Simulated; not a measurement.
## Geometry relaxation of HF

The run: geometry relaxation of HF. Method and program: RKS PBE0-D4/def2-TZVP.

Figures and captions count atoms from 1; the log counts them from 0 in places.

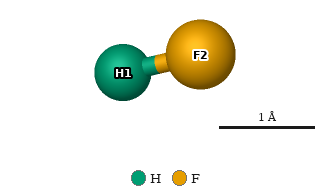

Fig. 1: The starting structure (ball-and-stick view, seen at a tilt; atoms are numbered from 1 in the order of the input). Bond lengths as drawn: F–H 0.93 Å.

### Input
```yaml
crystal:
  periodic: [false, false, false]
  atoms:
    - {symbol: H, position_ang: [1.150735, -0.738401, 1.845536]}
    - {symbol: F, position_ang: [0.908154, -0.320969, 2.641463]}
basis:
  gaussian: {orbitals: def2-TZVP}
hamiltonian: {xc: pbe0, dispersion: d4}
relax: {f_tol: 0.005, max_steps: 200}
```

Launched with:
```bash
dft run in.yaml --threads 4 --pin off --events-out ev --progress --plain --max-ram 46080MiB --backend cpu
```

### Output
```
Functional definition: PBE0
  name "PBE0"
  cite "Adamo & Barone, J. Chem. Phys. 110, 6158 (1999) doi:10.1063/1.478522"
  cite "Perdew, Burke & Ernzerhof, Phys. Rev. Lett. 77, 3865 (1996) doi:10.1103/PhysRevLett.77.3865"
  parent pbe
  parameter a = 0.25
  parameter kappa = 0.804
  parameter beta = 0.06672455060314922
  exchange = (1 - a)*pbe_x(kappa = kappa, mu = beta*pi^2/3) + a*exact_x
  correlation = pbe_c(beta = beta)
200 factors; their error is unknown
mean field evaluation 1: about -2730.4179 eV, gradient 3.1e1 eV
mean field evaluation 2: about -2729.1223 eV, gradient 4.6e1 eV
mean field evaluation 4: about -2731.7855 eV, gradient 1.3e-1 eV
mean field evaluation 8: about -2731.7982 eV, gradient 1.2e-2 eV
mean field -2731.79821051 eV, -100.3917325569 hartree, gradient 6.9e-6 eV, S^2 0.000000; 0 other end points of the search recorded, 0 dependent functions left out
the calculation of the forces begins
reference -2731.79821911 eV, -100.3917328728 hartree; 5, 5 occupied and 32, 32 virtual orbitals, 200 factors
relax step   1: F+E_penalty+E_count = -2731.79972736 eV  Δ(F+E_penalty+E_count) = +0.000e0 eV  max|allowed force component| = 5.419e-1 eV/Å  Δτ_max = 0.0000 Å  (21 SCF iters, accepted)
these checks for a lower state are left out or cut short: starts, cluster_reference, orbital_swaps, neighbouring_geometries, increment
200 factors; their error is unknown
mean field evaluation 16: about -2731.7889 eV, gradient 8.3e-4 eV
mean field -2731.80154768 eV, -100.3918551955 hartree, gradient 2.5e-5 eV, S^2 0.000000; 0 other end points of the search recorded, 0 dependent functions left out
the calculation of the forces begins
reference -2731.80155615 eV, -100.3918555068 hartree; 5, 5 occupied and 32, 32 virtual orbitals, 200 factors
relax step   2: F+E_penalty+E_count = -2731.80306170 eV  Δ(F+E_penalty+E_count) = -3.334e-3 eV  max|allowed force component| = 1.154e-1 eV/Å  Δτ_max = 0.0043 Å  (25 SCF iters, accepted)
these checks for a lower state are left out or cut short: starts, cluster_reference, orbital_swaps, neighbouring_geometries, increment
200 factors; their error is unknown
mean field -2731.80169987 eV, -100.3918607884 hartree, gradient 2.5e-5 eV, S^2 0.000000; 0 other end points of the search recorded, 0 dependent functions left out
the calculation of the forces begins
reference -2731.80170830 eV, -100.3918610984 hartree; 5, 5 occupied and 32, 32 virtual orbitals, 200 factors
relax step   3: F+E_penalty+E_count = -2731.80321314 eV  Δ(F+E_penalty+E_count) = -1.514e-4 eV  max|allowed force component| = 3.299e-3 eV/Å  Δτ_max = 0.0012 Å  (25 SCF iters, accepted)
200 factors; their error is unknown
mean field evaluation 32: about -2731.7890 eV, gradient 2.0e-5 eV
```

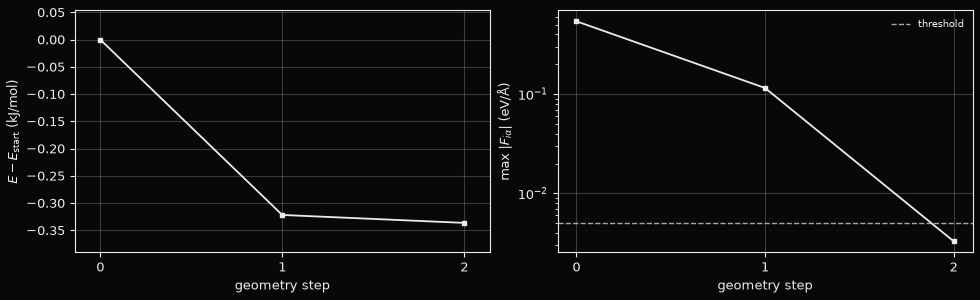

Fig. 2: Progress of the relaxation, step by step (the first geometry is step 0 here and step 1 in the log). After 2 geometry steps the energy has fallen by 0.34 kJ/mol. Largest force component: 0.54 eV/Å at the start, 0.0033 eV/Å at the end. The largest moves after the best rigid fit, 0.005 Å, are those of H1 and F2. Largest moves by element: H 0.005 Å, F 0.005 Å. Among the contacts that change: H1–F2 0.931 → 0.920 Å. (Atoms are counted from 1 in the order of the input.)

```
mean field -2731.80169987 eV, -100.3918607884 hartree, gradient 2.5e-5 eV, S^2 0.000000; 1 other end points of the search recorded, 0 dependent functions left out
the calculation of the forces begins
reference -2731.80170830 eV, -100.3918610984 hartree; 5, 5 occupied and 32, 32 virtual orbitals, 200 factors
Total energy: -2731.80322158 eV, -100.3919167102 hartree
Atom 0 at     1.149312    -0.735952     1.850205 Å, force     0.001005    -0.001730    -0.003299 eV/Å
Atom 1 at     0.909577    -0.323418     2.636794 Å, force    -0.001005     0.001730     0.003299 eV/Å
Dipole moment:     0.104443    -0.179725    -0.342686 e Å
```

### Trajectory as extended XYZ (Å, eV, eV/Å), 3 frames, from step=1 to step=3
```
2
Properties=species:S:1:pos:R:3:forces:R:3 step=1 energy=-2731.79973
H     1.1507   -0.7384    1.8455   -0.1652   0.2842   0.5419
F     0.9082   -0.3210    2.6415    0.1652  -0.2842  -0.5419
2
Properties=species:S:1:pos:R:3:forces:R:3 step=2 energy=-2731.80306
H     1.1496   -0.7365    1.8492   -0.0352   0.0605   0.1154
F     0.9093   -0.3229    2.6378    0.0352  -0.0605  -0.1154
2
Properties=species:S:1:pos:R:3:forces:R:3 step=3 energy=-2731.80321
H     1.1493   -0.7360    1.8502    0.0010  -0.0017  -0.0033
F     0.9096   -0.3234    2.6368   -0.0010   0.0017   0.0033
```

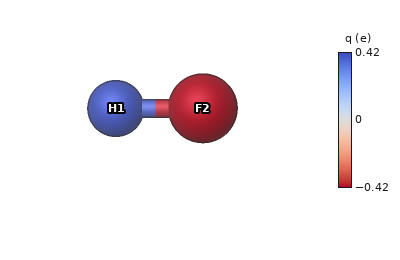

Fig. 3: Mulliken charges, as the colour of each atom (ball-and-stick view, seen on its broad side; atoms are numbered from 1 in the order of the input; Mulliken charges depend strongly on the basis). By element: H +0.40 and F −0.40 e.

### Summary

```csv
quantity,value
outcome,converged
total energy,−2731.8032 eV
mean-field energy,−2731.8017 eV
dispersion energy,−0.0015 eV
SCF solution under orbital rotations,stable
largest force (length of the vector) at the end,0.004 eV/Å
dipole moment,1.93 D
hardware,"4 CPU threads, shared host"
peak memory,0.68 GiB
```

The PBE0-D4/def2-TZVP relaxation behind this (2 atoms in its input) took 0.35 s on 4 threads of AMD EPYC 7R13. The machine was shared with other jobs. The program was a development build.
